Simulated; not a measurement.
## Run report: Gd, single-point calculation

System: Gd (Fm-3m, 3 atoms in the cell).
Method: DFT, PBE, PAW with the program's default frozen-core files, scalar-relativistic, spin-polarised.

The structure derives from a Materials Project entry. It belongs to a series of runs on one base structure; here: parallel moments, PAW files. Figures and captions count atoms from 1; the log counts them from 0 in places.

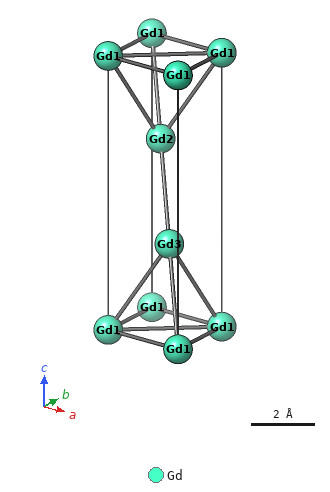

*The input geometry (ball-and-stick view of the reduced cell, seen slightly off an axis; atoms are numbered from 1 in the order of the input).*

The input:
```yaml
crystal:
  lattice:
    - [0.0, 2.5858190855, 2.5858190855]
    - [-2.5858190855, 2.5858190855, 0.0]
    - [-5.171638171, -5.171638171, 5.171638171]
  atoms:
    - { symbol: Gd, position: [0.0, 0.0, 0.0], spin: 7.0 }
    - { symbol: Gd, position: [0.3333333333, 0.3333333333, 0.3333333333], spin: 7.0 }
    - { symbol: Gd, position: [0.6666666667, 0.6666666667, 0.6666666667], spin: 7.0 }
magnetization:
  spin_polarized: true
kpoints:
  mp_grid: { grid: [10, 10, 4] }
scf:
  occupations: { method: fermi_dirac, width: 0.05 }
hamiltonian:
  xc: pbe
  pseudopotentials: { kind: paw }
output:
  forces: true
  stress: true
  eigenvalues: true
```

Run on 2 threads of AMD EPYC (Zen 3), 16 GiB of memory available, shared host.

Command:
```bash
dft run input.yaml --threads 2 --pin off --max-ram 6144MiB --backend cpu --events-out ev --progress --plain --runs-dir out
```

Output:
```
Engine: dft, x86_64-unknown-linux-gnu
Pseudopotentials: kind: paw
Pseudopotential: Gd, paw, valence charge 18, recommended cutoff 420 eV (normal), Gd.paw
Functional definition: PBE
  parameter kappa = 0.804
  parameter beta = 0.06672455060314922
  exchange = pbe_x(kappa = kappa, mu = beta*pi^2/3)
  correlation = pbe_c(beta = beta)
Crystal: 3 atoms, lattice volume = 103.740 Å³
Basis set: ecut = 420 eV, 1973 PW (Γ), exchange–correlation on 50×50×120 points (8 copies of the dense FFT grid, shifted against one another)
Bands: 45, of which v1, the nominal top of the filled ones, is band 27 counted from 1 (26 counted from 0)
Symmetry: 36 space group operations
Space group: Fm-3m (ITA 225), of the structure as read, at distance tolerance 4.7e-5 Å
Magnetic group: BNS 225.116 (UNI 1618), of the structure as read, at distance tolerance 4.7e-5 Å
k-points: 50 of 400
Non-local potential: Gd, projectors of the file, l = 0: 3, l = 1: 2, l = 2: 2, l = 3: 3
PAW form: soft (Blöchl's): semilocal exchange-correlation on the pseudo side does not see the compensation charge
PAW one-centre angular grid: Gd, 590 points (default); XC on 64 Gauss nodes
Initial density: superposition of atomic densities (chi_scale 0.1, normalization cell)
Starting moments: Σ|m| = 21 μB on 3 of 3 sites
Initial wavefunctions: pseudopotential atomic-orbital guess
Functional: x = pbe(κ = 0.804, μ = 0.2195149727645171), c = pbe(β = 0.06672455060314922)
iter 1 solved again at ethr=8.01e-4 eV; its pass at ethr=3.10e-3 eV (dr2=4.33e-1 eV) is discarded
SCF iter   1: F=—  HF=-27995.926914 eV  |F-HF|=—  |Δ(HF+E_count)|=         —  Δρ=2.62e-2 (↑8.26e-3 ↓2.62e-2)  dr2=4.34e-1  dr2_m=2.63e-1  M=21.478 μB ∫|m|=21.478 μB  β_m=0.30  ethr=8.01e-4  ⟨swp⟩=1.1  Hψ=20548  notcnv=0
Mixer restart at iter 1: flushing history
preconditioner: auto → Kerker (q_TF=auto, 2.447 Å⁻¹)  [metal: Δε(μ)=0.002 eV  Ē_g=11.113 eV  σ=0.050 eV  W_gap=0.01  n_scr=36 (ndim 8)  ℏωp=25.3 eV  f_vac=0.000  D(μ)=13.49/eV (n_scr^D=186)]
spin=Collinear: Kerker preconditioning applied to the charge; magnetization (m = ρ↑ − ρ↓) channel mixes plain (no charge-response kernel on spin).
SCF iter   2: F=—  HF=-27996.085623 eV  |F-HF|=—  |Δ(HF+E_count)|=   1.59e-1  Δρ=2.23e-2 (↑6.87e-3 ↓2.23e-2)  dr2=3.43e-1  dr2_m=1.86e-1  M=21.578 μB ∫|m|=21.578 μB  β_m=0.41  ethr=8.01e-4  ⟨swp⟩=1.5  Hψ=4962  notcnv=0  defer=2
SCF iter   3: F=—  HF=-27996.434519 eV  |F-HF|=—  |Δ(HF+E_count)|=   3.49e-1  Δρ=9.52e-3 (↑3.04e-3 ↓9.52e-3)  dr2=8.37e-2  dr2_m=3.17e-2  M=21.976 μB ∫|m|=21.976 μB  β_m=0.81  ethr=6.34e-4  ⟨swp⟩=3.5  Hψ=10295  notcnv=0  defer=9
SCF iter   4: F=—  HF=-27996.523519 eV  |F-HF|=—  |Δ(HF+E_count)|=   8.90e-2  Δρ=1.04e-3 (↑9.42e-4 ↓1.04e-3)  dr2=1.39e-3  dr2_m=4.31e-4  M=22.367 μB ∫|m|=22.367 μB  β_m=0.89  ethr=1.55e-4  ⟨swp⟩=3.1  Hψ=10446  notcnv=0  defer=8
SCF iter   5: F=—  HF=-27996.525493 eV  |F-HF|=—  |Δ(HF+E_count)|=   1.97e-3  Δρ=5.59e-4 (↑5.59e-4 ↓3.78e-4)  dr2=4.69e-4  dr2_m=1.19e-4  M=22.451 μB ∫|m|=22.451 μB  β_m=0.73  ethr=2.57e-6  ⟨swp⟩=2.5  Hψ=8861  notcnv=0  defer=7
SCF iter   6: F=—  HF=-27996.525068 eV  |F-HF|=—  |Δ(HF+E_count)|=   4.25e-4  Δρ=2.83e-4 (↑2.79e-4 ↓2.83e-4)  dr2=5.90e-5  dr2_m=5.18e-5  M=22.467 μB ∫|m|=22.467 μB  β_m=0.86  ethr=8.69e-7  ⟨swp⟩=2.0  Hψ=8460  notcnv=0  defer=7
SCF iter   7: F=—  HF=-27996.525374 eV  |F-HF|=—  |Δ(HF+E_count)|=   3.06e-4  Δρ=1.45e-4 (↑1.45e-4 ↓1.37e-4)  dr2=1.63e-6  dr2_m=1.84e-5  M=22.502 μB ∫|m|=22.502 μB  β_m=0.93  ethr=1.09e-7  ⟨swp⟩=2.0  Hψ=7270  notcnv=0  defer=7
SCF iter   8: F=—  HF=-27996.525517 eV  |F-HF|=—  |Δ(HF+E_count)|=   1.43e-4  Δρ=6.58e-5 (↑5.95e-5 ↓6.58e-5)  dr2=6.77e-7  dr2_m=3.62e-6  M=22.537 μB ∫|m|=22.537 μB  β_m=0.97  ethr=3.02e-9  ⟨swp⟩=3.7  Hψ=9389  notcnv=0  defer=7
SCF iter   9: F=—  HF=-27996.525558 eV  |F-HF|=—  |Δ(HF+E_count)|=   4.10e-5  Δρ=2.72e-5 (↑1.71e-5 ↓2.72e-5)  dr2=5.56e-7  dr2_m=3.94e-7  M=22.557 μB ∫|m|=22.557 μB  β_m=0.98  ethr=1.25e-9  ⟨swp⟩=4.2  Hψ=9759  notcnv=0  defer=7
SCF iter  10: F=—  HF=-27996.525564 eV  |F-HF|=—  |Δ(HF+E_count)|=   6.44e-6  Δρ=6.28e-6 (↑2.04e-6 ↓6.28e-6)  dr2=1.08e-7  dr2_m=5.39e-9  M=22.567 μB ∫|m|=22.567 μB  β_m=0.99  ethr=1.03e-9  ⟨swp⟩=3.2  Hψ=8428  notcnv=0  defer=7
SCF iter  11: F=-27996.525564 eV  HF=-27996.525564 eV  |F-HF|=3.76e-9  |Δ(HF+E_count)|=   8.55e-8  Δρ=2.23e-6 (↑1.33e-6 ↓2.23e-6)  dr2=6.58e-9  dr2_m=2.29e-9  M=22.568 μB ∫|m|=22.568 μB  ethr=1.85e-10  ⟨swp⟩=4.7  Hψ=18148  notcnv=0
SCF 1 converged in 11 iterations: F = -27996.525564 eV  dr2 = 6.58e-9
  greatest PAW one-centre occupation: 0.999 electrons in one spin orbital (limit 2), on the Gd atom at site 2 (counted from 0), in its partial waves of l = 0
```

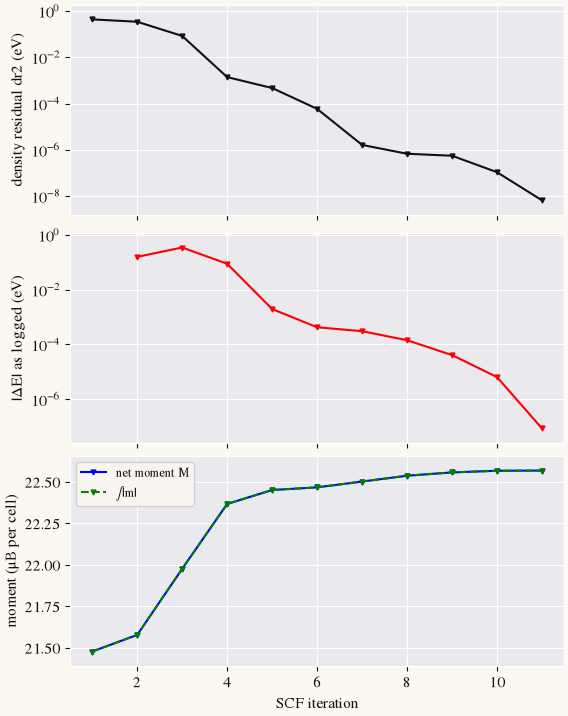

*Convergence of the self-consistent field: density residual dr2, size of the energy change and magnetic moment against the SCF iteration.*

The residual falls at every step. The net moment goes from 21.5 to 22.6 μB per cell.

```
SCF converged after 11 iterations
Magnetization: 22.5677 μB (38.2838 up, 15.7162 down)
Absolute magnetization: 22.5677 μB (∫|ρ↑−ρ↓|, with the PAW one-centre terms)
Spin contamination: 0.0244 ħ² per cell (⟨S²⟩ above its minimum at these occupations)
Per-site moments (μB) at R_I (Å): [(7.285455308919861, 1.5084714234798837), (7.285455308919856, 1.5084714234798837), (7.2854553089198575, 1.5084714234798837)]
Free energy (F): -27996.525564 eV
Harris-Foulkes:  -27996.525564 eV  (|F-HF|=3.76e-9)
Internal energy: -27996.456302 eV  (E = F + TS)
E sigma→0 (E₀):  -27996.490933 eV
Entropy (-TS):   -0.069262 eV (-23.087 meV/atom)
Fermi energy:    11.698521 eV
--- Per-component energies (eV) ---
  E_band       = -128.536708
  E_kinetic    = 1202.633271
  E_local      = -6506.377009  (includes V_loc(G=0)·N_el)
  E_nonlocal   = 872.639335
  E_hartree    = 2685.459474
  E_xc         = -696.348245
  E_vxc        = -754.286564  (∫ρ·V_xc dr)
  E_paw        = -19350.257088  (= ΣΔE_a)
  E_vpaw       = -314.065513  (= ΣTr[D̂ρ^β])
  E_aug_tail   = 0.000000  (compensation charges beyond the density's cutoff)
  E_ewald      = -6204.206040
  E_smearing   = -0.069262  (= −TS)
  E_closure    = -0.000000  (closes the sum)
  Σ components = -27996.525564   (vs F -27996.525564, Δ=0.00e0)
--- Forces (eV/Å), atoms counted from 1 ---
  atom   1  Gd     0.00000000     0.00000000    -0.00000000
  atom   2  Gd     0.00000000    -0.00000000     0.00000000
  atom   3  Gd    -0.00000000    -0.00000000     0.00000000
  max |Σ_I F_I| component: 2.01e-26 eV/Å
--- Stress (GPa, compression-positive) ---
       -1.250244      -0.005426       0.005426
       -0.005426      -1.250244       0.005426
        0.005426       0.005426      -1.250244
  P = ⅓ Tr σ = -1.2502 GPa (-12.502 kbar)
--- Band table (eV; the first three rows and the last of 100) ---
  k-point 0 ↑: bands = ["-33.6096", "-33.5713", "-33.5713", "-11.1848", "-11.1848", "-10.7853", "-10.7853", "-10.7853", "-10.7853", "-10.7249", "-10.7243", "-10.7243", "6.6804", "6.8659", "6.8905", "6.8905", "6.9308", "6.9308", "6.9311", "6.9335", "6.9335", "6.9335", "6.9335", "6.9538", "6.9538", "6.9884", "6.9884", "6.9884", "6.9884", "7.0194", "7.0194", "7.0195", "7.0225", "7.0225", "8.7460", "8.7460", "11.9339", "11.9339", "12.9720", "12.9720", "12.9723", "13.0844", "13.0844", "13.0844", "13.0844"]
  k-point 1 ↑: bands = ["-33.6062", "-33.5841", "-33.5619", "-11.2908", "-11.0363", "-10.8000", "-10.8000", "-10.7678", "-10.7651", "-10.7651", "-10.7298", "-10.7298", "6.8574", "6.8708", "6.8855", "6.8929", "6.9182", "6.9182", "6.9305", "6.9319", "6.9349", "6.9349", "6.9505", "6.9505", "6.9758", "6.9775", "6.9775", "7.0011", "7.0011", "7.0115", "7.0115", "7.0198", "7.0215", "7.0232", "8.0637", "9.1455", "12.0338", "12.1819", "12.7964", "12.9036", "12.9036", "13.0614", "13.0614", "13.2635", "13.2635"]
  k-point 2 ↑: bands = ["-33.5969", "-33.5969", "-33.5585", "-11.3291", "-10.8831", "-10.8831", "-10.8054", "-10.8054", "-10.7448", "-10.7448", "-10.7448", "-10.7448", "6.8833", "6.8833", "6.8834", "6.9127", "6.9127", "6.9257", "6.9257", "6.9453", "6.9453", "6.9453", "6.9453", "6.9848", "6.9920", "6.9920", "6.9920", "6.9920", "7.0061", "7.0061", "7.0205", "7.0205", "7.0235", "7.3590", "7.3590", "9.2505", "12.3888", "12.3998", "12.3998", "12.8338", "12.8338", "13.2416", "13.2416", "13.2416", "13.2416"]
  k-point 49 ↓: bands = ["-30.3871", "-30.3871", "-30.3808", "-8.9235", "-8.9235", "-8.8477", "-8.7708", "-8.6672", "-8.6672", "-8.5662", "-8.5078", "-8.5078", "11.3072", "11.3072", "11.3641", "11.6902", "11.6902", "11.8881", "12.0357", "12.0357", "12.0422", "12.0640", "12.1130", "12.1130", "12.1442", "12.1442", "12.1546", "12.1689", "12.1969", "12.1969", "12.2526", "12.2584", "12.2584", "12.3302", "12.3302", "12.3425", "12.4572", "12.4572", "12.6124", "12.9348", "13.1671", "13.1671", "15.1845", "15.1845", "15.2264"]
```

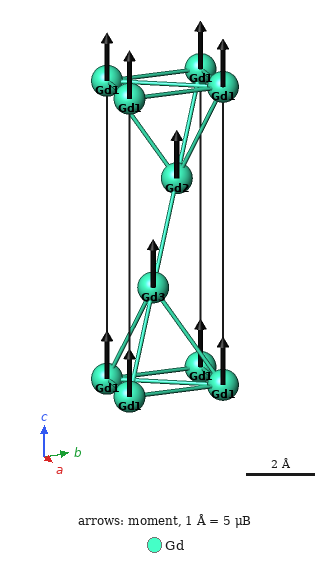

*Magnetic moments of the sites as black arrows (ball-and-stick view of the reduced cell, seen slightly off an axis; atoms are numbered from 1 in the order of the input); small moments hardly show. The run is collinear, so the axis drawn is arbitrary.*

Site moments: all 3 Gd atoms (7.29 μB). They are counted near the atoms and needn't add up to the moment of the cell.

Results in brief:

| quantity | value |
| --- | --- |
| outcome | converged |
| space group (tolerance 0.01 Å) | Fm-3m (225) |
| electrons treated | 54 |
| free energy | −27996.5256 eV |
| Fermi energy | 11.699 eV |
| net moment of the cell | 22.57 μB |
| integrated absolute moment | 22.57 μB |
| pressure | −1.25 GPa |
| largest force (length of the vector) | under 0.001 eV/Å |
| wall time | 22 s (CPU time 41 s) |
| peak memory | 0.7 GiB |
